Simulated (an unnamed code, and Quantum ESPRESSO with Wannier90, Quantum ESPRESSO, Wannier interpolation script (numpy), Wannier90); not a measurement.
# YRh: Hall conductivities by two programs

Aim: run one cell of YRh through two programs and see how far the Hall conductivities agree.

Main program and level: unnamed code, and Quantum ESPRESSO with Wannier90; PBE, plane waves, spinors with spin–orbit coupling; Wannier interpolation.

## (1) Set-up

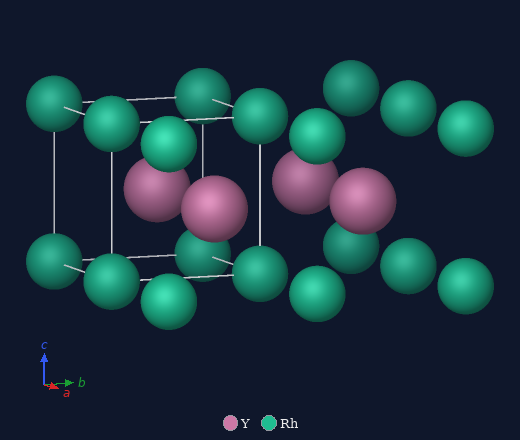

The starting structure, seen slightly off an axis (yttrium pink, rhodium teal). 2×2×1 cells are drawn. Some periodic images of atoms are drawn too.

As a file:

```cif
data_structure
_symmetry_space_group_name_H-M 'Pm-3m'
_symmetry_Int_Tables_number 221
_cell_length_a 3.4070
_cell_length_b 3.4070
_cell_length_c 3.4070
_cell_angle_alpha 90.000
_cell_angle_beta 90.000
_cell_angle_gamma 90.000
_cell_volume 39.55
loop_
_atom_site_label
_atom_site_type_symbol
_atom_site_symmetry_multiplicity
_atom_site_Wyckoff_symbol
_atom_site_fract_x
_atom_site_fract_y
_atom_site_fract_z
_atom_site_occupancy
Y1 Y 1 b 0.50000 0.50000 0.50000 1
Rh1 Rh 1 a 0.00000 0.00000 0.00000 1
```

The cell is taken from the Crystallography Open Database. 

## (2) The state with spin–orbit coupling, the unnamed code

A spin Hall current needs spin–orbit coupling here, so the states are spinors from the start. The run fixes the density and the energy scale for the windows of the Wannier step. A path through the zone is solved too, as a test for the model.

File input.yaml:

```yaml
crystal:
  lattice:
    - [3.407, 0.0, 0.0]
    - [0.0, 3.407, 0.0]
    - [0.0, 0.0, 3.407]
  atoms:
    - { symbol: "Y", position: [0.5, 0.5, 0.5] }
    - { symbol: Rh, position: [0.0, 0.0, 0.0] }
kpoints:
  mp_grid: { grid: [6, 6, 6] }
  band_path:
    path:
      - [0.0, 0.0, 0.0]
      - [0.0, 0.5, 0.0]
      - [0.5, 0.5, 0.0]
      - [0.0, 0.0, 0.0]
      - [0.5, 0.5, 0.5]
      - [0.0, 0.5, 0.0]
    npoints: 15
scf:
  occupations: { method: fermi_dirac, width: 0.05 }
  n_extra_bands: 26
  max_iter: 120
hamiltonian:
  xc: pbe
magnetization:
  noncollinear: true
  spin_orbit: true
output:
  write_bands: true
  eigenvalues: true
checkpoint:
  write: ck
```

On the command line:

```
dft run input.yaml --threads 2 --pin off --max-ram 6144MiB --backend cpu --events-out ev --progress --plain --runs-dir out
```

Numbers of over 12 decimals in the logs are rounded to 6 here.

Log:

```text
scf.n_extra_bands = 26 over 28 filled bands (N_el = 28.0): the run solves 54 bands
Engine: dft, aarch64-unknown-linux-gnu
Pseudopotentials: kind: paw_fr
Pseudopotential: Y, paw_fr, valence charge 11, recommended cutoff 420 eV (normal), Y.paw#standard-fr
Pseudopotential: Rh, paw_fr, valence charge 17, recommended cutoff 420 eV (normal), Rh.paw#standard-fr
Functional definition: PBE
[...]
k-point 0: bands = [... 24 lower, 13.9278, 13.9278, 14.1505, 14.1505, 17.9039, 17.9039, 17.9039, 17.9039, ... 22 higher]
  k-point 1: bands = [... 24 lower, 13.9490, 13.9490, 14.1642, 14.1642, 17.4910, 17.4910, 17.9895, 17.9895, ... 22 higher]
  k-point 2: bands = [... 24 lower, 13.9340, 13.9340, 14.2860, 14.2860, 16.5937, 16.5937, 17.2590, 17.2590, ... 22 higher]
  k-point 19: bands = [... 24 lower, 14.7218, 14.7218, 14.7218, 14.7218, 15.0624, 15.0624, 15.0624, 15.0624, ... 22 higher]
[key lines of the parts left out:]
SCF converged after 12 iterations
Magnetization: |M| = 0.0000 μB,  M = (+0.0000, +0.0000, +0.0000) μB
Free energy (F): -10255.683418 eV
Fermi energy:    15.705505 eV
```

The job ended after 15 s (2 threads of Arm Neoverse V1, shared host; peak memory 0.45 GiB; 30 s of CPU time).

Read from the output:

```yaml
fermi_energy: 15.71 eV
```

The run, held to time reversal, converged; its Fermi energy lies at 15.71 eV on this program's zero.

## (3) Wannier functions

The dense sums are done on a tight-binding model made from this coarse mesh. The frozen window covers the Fermi energy, where the model has to be best; the outer window reaches high to give the trial orbitals states to project on.

Trial orbitals: Y 5s, Y 5p, Y 4d, Rh 5s, Rh 5p and Rh 4d (36 spinor functions). The windows are counted from the Fermi energy of the run before: outer to 34.0 eV above it, frozen to 3.0 eV.

input.yaml, the sections that differ from step 2:

```yaml
kpoints:
  mp_grid: { grid: [6, 6, 6] }
checkpoint:
  read: ck
output:
  wannier:
    kmesh: [4, 4, 4]
    projections:
      - { species: "Y", l: s, shell: 5 }
      - { species: "Y", l: p, shell: 5 }
      - { species: "Y", l: d, shell: 4 }
      - { species: Rh, l: s, shell: 5 }
      - { species: Rh, l: p, shell: 5 }
      - { species: Rh, l: d, shell: 4 }
    seedname: w
    disentanglement: { window: [9.64, 49.73], frozen_window: [9.64, 18.71] }
# crystal, scf, hamiltonian, magnetization: as in step 2
```

Log:

```text
Y: the file doesn't list 5p, so it is added from the neutral free atom; the dataset's partial waves leave at most 1.2e-3 of an orbital's norm unspanned inside its sphere
Rh: the file doesn't list 5p, so it is added from the neutral free atom; the dataset's partial waves leave at most 1.1e-4 of an orbital's norm unspanned inside its sphere
[...]
Crystal: 2 atoms, lattice volume = 39.547 Å³
[...]
k-point 0: bands = [... 24 lower, 13.9279, 13.9279, 14.1505, 14.1505, 17.9039, 17.9039, 17.9039, 17.9039, ... 22 higher]
  k-point 1: bands = [... 24 lower, 13.9490, 13.9490, 14.1642, 14.1642, 17.4910, 17.4910, 17.9895, 17.9895, ... 22 higher]
  k-point 2: bands = [... 24 lower, 13.9341, 13.9341, 14.2860, 14.2860, 16.5937, 16.5937, 17.2590, 17.2590, ... 22 higher]
  k-point 19: bands = [... 24 lower, 14.7218, 14.7218, 14.7218, 14.7218, 15.0625, 15.0625, 15.0625, 15.0625, ... 22 higher]
[key lines of the parts left out:]
SCF converged after 3 iterations
Magnetization: |M| = 0.0000 μB,  M = (+0.0000, +0.0000, +0.0000) μB
Free energy (F): -10255.683418 eV
Fermi energy:    15.705518 eV
```

Run time: 29 s. Hardware: 2 threads; peak memory 0.69 GiB.

The run warns that some states missed the solver's threshold; the test on the path below shows whether that reached the model.

The run wrote the overlaps, projections and energies for the next step.

## (4) Berry-phase sums

Now the model is summed over the zone. Several meshes show the convergence; the finer ones use the symmetry of the state to skip equivalent points.

A script picks the subspace from the projections, lowers the spread by a short descent, and takes spin and orbital operators from the orthonormalised projections. Pairs of states closer than 0.02 eV are damped in the spin and orbital sums (the key broadening serves the optics alone). Meshes are rounded to multiples of the Wannier mesh, and the results are averaged over the point group, which imposes its zeros and equalities. The tops of the windows are set anew from the energies on the Wannier mesh. 

File berry.in:

```
seed = w
model = projections
fermi_energy = 15.70550
temperature = 300
threads = 2
electrons = 12
meshes = 24 24 24  48 48 48  72 72 72
reduce_mesh = true
outer_window = 9.64 48.36
frozen_window = 9.64 18.71
subspace_iterations = 15
spread_steps = 150
start = atomic
broadening = 0.05
bands_file = bands.tsv
path = 0 0 0  0 0.5 0  0.5 0.5 0  0 0 0  0.5 0.5 0.5  0 0.5 0
check_window = 1.5
```

On the command line:

```
python berry.py berry.in
```

Log:

```text
Wannier interpolation of Berry-phase quantities

 bands 86, functions 36, k-points 64 (4 4 4), neighbours 6
 states in the outer window: 60 to 68; frozen: 16 to 20
 subspace: Omega_I = 36.8359 A^2 after 15 iterations; least singular value of the projections 3.35e-02; spread descent 42 steps; share on the trial orbitals 0.9862
 total spread 58.8524 A^2
   n      centre (A)                     spread (A^2)
   1    1.7035    1.7035    1.7035     2.0101
   2    1.7035    1.7035    1.7035     2.0101
   3    1.7035    1.7035    1.7035     2.6326
   4    1.7035    1.7035    1.7035     2.6326
   5    1.7035    1.7035    1.7035     2.6339
   6    1.7035    1.7035    1.7035     2.6339
[...]
sums are averaged over 96 operations of the point group (48 with time reversal)
 Fermi level of the model for 12 electrons at 300 K: 15.6649 eV (-41 meV from the typed one)

 bands on the path within 1.5 eV of the Fermi level: miss against the run's own, r.m.s. 25.4 meV, largest 139 meV (606 levels)
 model ready after 11 s

 anomalous Hall conductivity at the Fermi level (S/cm)
   mesh            T = 0: yz          zx          xy    |  T: yz          zx          xy       seconds   points summed
   24   24   24          0.0         0.0         0.0  |         0.0         0.0         0.0      20.5     13824
   48   48   48          0.0         0.0         0.0  |         0.0         0.0         0.0       7.9      5376
   72   72   72          0.0         0.0         0.0  |         0.0         0.0         0.0      22.6     14080
 mesh 24 24 24: spin Hall z:xy x:yz y:zx    1163.3    1163.3    1163.3; orbital    1666.2    1666.2    1666.2; Nernst   0.000   0.000   0.000
 mesh 48 48 48: spin Hall z:xy x:yz y:zx    1491.1    1491.1    1491.1; orbital    1611.9    1611.9    1611.9; Nernst   0.000   0.000   0.000
 mesh 72 72 72: spin Hall z:xy x:yz y:zx    1192.9    1192.9    1192.9; orbital    1615.2    1615.2    1615.2; Nernst   0.000   0.000   0.000
 largest part removed by the averaging on the shifted mesh 24 24 24 (noise of model and mesh): ahc 0, shc 459, ohc 453

 at the Fermi level, T = 300 K: states below 12.000, density of states 0.946 /eV a cell
[...]
plasma energies xx yy zz (eV):    4.043    4.043    4.043
[...]
spin Hall conductivity ((hbar/e) S/cm); rows current, columns field
   x         0.0        0.0        0.0
             0.0        0.0     1192.9
             0.0    -1192.9        0.0
   y         0.0        0.0    -1192.9
             0.0        0.0        0.0
          1192.9        0.0        0.0
   z         0.0     1192.9        0.0
         -1192.9        0.0        0.0
             0.0        0.0        0.0
 orbital (atom-centred) Hall conductivity ((hbar/e) S/cm); rows current, columns field
   x         0.0        0.0        0.0
             0.0        0.0     1615.2
             0.0    -1615.2        0.0
   y         0.0        0.0    -1615.2
             0.0        0.0        0.0
          1615.2        0.0        0.0
   z         0.0     1615.2        0.0
         -1615.2        0.0        0.0
             0.0        0.0        0.0
[...]
done after 62 s
```

It took 63 s on 2 threads; peak memory 0.33 GiB.

Counting electrons on the dense mesh moves the Fermi energy by -41 meV from the typed one; the mesh and smearing of the self-consistent run and the miss of the model all enter. All sums of the script use the moved value.

The model follows the run's bands within 1.5 eV of the Fermi energy to 25 meV r.m.s. and 139 meV at worst, inside the 50 and 400 meV that were set as limits.

On the meshes from coarse to fine the spin Hall component z:xy at 300 K reads 1163, 1491 and 1193 (hbar/e) S/cm. The last step changes it by about 25 %, so the sum is not converged.

T = 300 K, mesh [72, 72, 72]. The spin Hall conductivity, z:xy = x:yz = y:zx by shift of the Fermi energy, zero at the neutral filling:

| shift of the Fermi energy (eV) | spin Hall conductivity, z:xy = x:yz = y:zx ((hbar/e) S/cm) |
| --- | --- |
| -1.50 | 532 |
| -1.25 | 102 |
| -1.00 | 37.2 |
| -0.75 | 123 |
| -0.50 | 163 |
| -0.25 | 294 |
| 0.00 | 1193 |
| 0.25 | 329 |
| 0.50 | 190 |
| 0.75 | 171 |
| 1.00 | 182 |
| 1.25 | 152 |
| 1.50 | 115 |

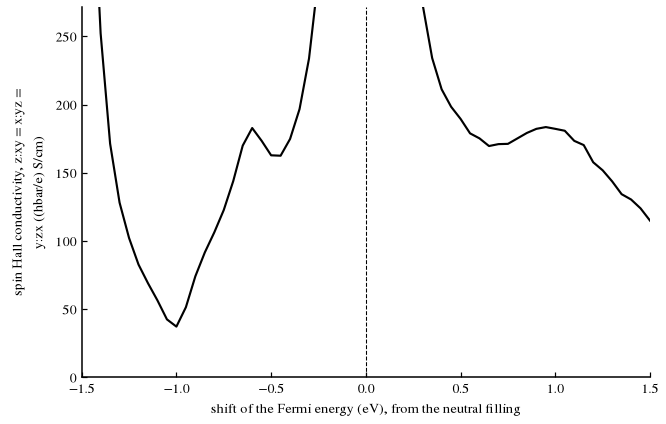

Spin Hall conductivity, z:xy = x:yz = y:zx, plotted against shift of the Fermi energy.

## (5) The state with spin–orbit coupling, Quantum ESPRESSO

The second program starts from the same cell.

File scf.in:

```
&control
  calculation = 'scf', prefix = 'w', outdir = './tmp', pseudo_dir = './pseudo'
/
&system
  ibrav = 0, nat = 2, ntyp = 2
  ecutwfc = 75
  occupations = 'smearing', smearing = 'fd', degauss = 0.003675
  nbnd = 55
  noncolin = .true., lspinorb = .true.
/
&electrons
  conv_thr = 1e-09, mixing_beta = 0.4, mixing_mode = 'plain', electron_maxstep = 100
/
CELL_PARAMETERS angstrom
 3.40700000 0.00000000 0.00000000
 0.00000000 3.40700000 0.00000000
 0.00000000 0.00000000 3.40700000
ATOMIC_SPECIES
 Y 1.0 Y.upf
 Rh 1.0 Rh.upf
ATOMIC_POSITIONS crystal
 Y 0.50000000 0.50000000 0.50000000
 Rh 0.00000000 0.00000000 0.00000000
K_POINTS automatic
 6 6 6 0 0 0
```

On the command line:

```
OMP_NUM_THREADS=1 mpirun -n 2 pw.x -nk 2 -in scf.in > scf.out
```

Log:

```text
[excerpt: banner, timings and solver notes left out]
Program PWSCF v.7.5 starts
     bravais-lattice index     =            0
     lattice parameter (alat)  =       6.4383  a.u.
     unit-cell volume          =     266.8781 (a.u.)^3
     number of atoms/cell      =            2
     number of atomic types    =            2
     number of electrons       =        28.00
     number of Kohn-Sham states=           55
[...]
Called by electrons:
     Called by c_bands:
     Called by *egterg:
     Called by h_psi:
     General routines
     Parallel routines
=------------------------------------------------------------------------------=
   JOB DONE.
=------------------------------------------------------------------------------=
=------------------------------------------------------------------------------=
   JOB DONE.
=------------------------------------------------------------------------------=
[key lines of the parts left out:]
!    total energy              =    -316.27459004 Ry
the Fermi energy is    15.9638 ev
convergence has been achieved in  10 iterations
```

Read from the output:

```
Fermi energy : 15.96 eV
```

The run, held to time reversal, converged; its Fermi energy lies at 15.96 eV on this program's zero.

## (6) States on the Wannier mesh

This interface needs every point of a uniform mesh, without symmetry, and many empty states for the outer window.

File nscf.in:

```
&control
  calculation = 'nscf', prefix = 'w', outdir = './tmp', pseudo_dir = './pseudo', verbosity = 'low'
/
&system
  ibrav = 0, nat = 2, ntyp = 2
  ecutwfc = 75
  occupations = 'smearing', smearing = 'fd', degauss = 0.003675
  nbnd = 90
  noncolin = .true., lspinorb = .true.
  nosym = .true., noinv = .true.
/
&electrons
  conv_thr = 1e-09, mixing_beta = 0.4, mixing_mode = 'plain', electron_maxstep = 100, diago_full_acc = .true.
/
CELL_PARAMETERS angstrom
 3.40700000 0.00000000 0.00000000
 0.00000000 3.40700000 0.00000000
 0.00000000 0.00000000 3.40700000
ATOMIC_SPECIES
 Y 1.0 Y.upf
 Rh 1.0 Rh.upf
ATOMIC_POSITIONS crystal
 Y 0.50000000 0.50000000 0.50000000
 Rh 0.00000000 0.00000000 0.00000000
K_POINTS crystal
64
 0.0000000000 0.0000000000 0.0000000000 0.01562500
 0.0000000000 0.0000000000 0.2500000000 0.01562500
 0.0000000000 0.0000000000 0.5000000000 0.01562500
 ... (the rest of the uniform mesh)
```

On the command line:

```
OMP_NUM_THREADS=1 mpirun -n 2 pw.x -nk 2 -in nscf.in > nscf.out
```

Log:

```text
[excerpt: banner, timings and solver notes left out]
[banner, memory and clock lines left out]
     bravais-lattice index     =            0
     lattice parameter (alat)  =       6.4383  a.u.
     unit-cell volume          =     266.8781 (a.u.)^3
     number of atoms/cell      =            2
     number of atomic types    =            2
     number of electrons       =        28.00
     number of Kohn-Sham states=           90
     kinetic-energy cutoff     =      75.0000  Ry
     charge density cutoff     =     300.0000  Ry
[...]
35.9091  35.9091  40.9145  40.9145  40.9595  40.9595  40.9619  40.9619
    41.7411  41.7411  41.8912  41.8912  42.6817  42.6817  42.8789  42.8789
    46.3370  46.3370  46.3475  46.3475  49.9897  49.9897  50.0668  50.0668
    50.6817  50.6817  53.9103  53.9103  53.9961  53.9961  54.1899  54.1899
    54.3398  54.3398
     the Fermi energy is    15.9178 ev
     (compare with:    15.9638 eV, computed in scf)
     XML data file, pseudopotentials, collected wavefunctions
```

## (7) The interface to Wannier90

Overlaps between neighbouring points give spreads and the position operator; the spin matrices serve the spin current.

File pw2wan.in:

```
&inputpp
  outdir = './tmp', prefix = 'w', seedname = 'w'
  write_mmn = .true., write_amn = .true., write_spn = .true., spn_formatted = .true.
/
```

On the command line:

```
OMP_NUM_THREADS=1 mpirun -n 2 pw2wannier90.x -in pw2wan.in > pw2wannier90.out
```

Log:

```text
[excerpt: banner, timings and solver notes left out]
[banner, memory and clock lines left out]
     Reading nscf_save data
     ./tmp/w.save/
     IMPORTANT: XC functional enforced from input :
     Exchange-correlation= PBE
                           (   1   4   3   4   0   0   0)
     Any further DFT definition will be discarded
     Please, verify this is what you really want
     Reading collected, re-writing distributed wavefunctions
      Spin CASE ( non-collinear )
  Wannier mode is: standalone
  -----------------
  *** Reading nnkp
  -----------------
[...]
0.500000    0.500000    0.500000  1  1  1    1.000000
[... cut ...]
  *** Compute  A projections
  Number of local k points =       64
  AMN calculated
  ---------------
  *** Compute  M
  ---------------
  Number of local k points =       64
  MMN calculated
  ------------------
  *** Compute  Spin
  ------------------
  Number of local k points =       64
  SPIN calculated
  *** Orbital terms are not computed
  *** SHC terms are not computed
  ----------------
  *** Write bands
  ----------------
  *** Plot info is not printed
  *** Parity info is not printed
  ------------
  *** Stop pp
  ------------
     Internal routines:
     Internal routines:
```

## (8) Wannier90

The subspace is chosen for smoothness across the zone with the frozen states kept; with no localisation steps the functions are the projections of the trial orbitals on that subspace.

File w.win:

```
num_wann = 36
num_bands = 74
exclude_bands = 1-16
dis_win_max = 52.11
dis_froz_max = 18.96
dis_num_iter = 40
dis_conv_tol = 1e-7
dis_mix_ratio = 0.8
num_iter = 0
conv_tol = 1e-6
conv_window = 4
num_print_cycles = 50
guiding_centres = true
spinors = true
spn_formatted = true
write_u_matrices = true
begin projections
f=0.500000,0.500000,0.500000:s;p;d
f=0.000000,0.000000,0.000000:s;p;d
end projections
begin unit_cell_cart
ang
 3.40700000 0.00000000 0.00000000
 0.00000000 3.40700000 0.00000000
 0.00000000 0.00000000 3.40700000
end unit_cell_cart
begin atoms_frac
Y 0.50000000 0.50000000 0.50000000
Rh 0.00000000 0.00000000 0.00000000
end atoms_frac
mp_grid = 4 4 4
begin kpoints
 0.0000000000 0.0000000000 0.0000000000
 0.0000000000 0.0000000000 0.2500000000
 0.0000000000 0.0000000000 0.5000000000
 ... (the rest of the uniform mesh)
end kpoints
```

On the command line:

```
OMP_NUM_THREADS=1 mpirun -n 2 wannier90.x w > wannier90.out
```

Log:

```text
[excerpt: banners, tables of k-points and intermediate centres left out]
                                    SYSTEM
                                    ------
                              Lattice Vectors (Ang)
                    a_1     3.407000   0.000000   0.000000
                    a_2     0.000000   3.407000   0.000000
                    a_3     0.000000   0.000000   3.407000
                   Unit Cell Volume:      39.54726  (Ang^3)
                        Reciprocal-Space Vectors (Ang^-1)
                    b_1     1.844199   0.000000   0.000000
[...]
 All done: wannier90 exiting
```

Wannier90's subspace iteration was stopped at its cap, which is common practice; the check of the interpolation is the first test of the model.

This step gave:

- gauge-invariant spread: 35.37 Å²
- diagonal spread: 4.48e-4 Å²
- off-diagonal spread: 24.15 Å²
- total spread: 59.52 Å²

Interpolated by postw90 (geninterp) along a path through the zone, the model misses the run's bands near the Fermi energy by 24 meV r.m.s. (120 meV at most).

(Part 1 of 2 ends here.)

[Logs and program files are shortened in this print: banners, set-up blocks, solver, clock and traceback lines can be left out without a mark of their own.]

[Logs are printed without paths, hosts, clocks, repeated set-up lines and the standing remarks that a program may print on its own settings, such as how far it seeks lower states.]

[Hosts, paths, dates, database ids (printed as entryN), source tags and the programs' standing remarks are cut or masked in the printed files.]

[Where a cell is said to come from a database of computed structures, the database is the Materials Project.]

[Lattice constants of own cells that a recipe calls measured were typed without a cited source.]
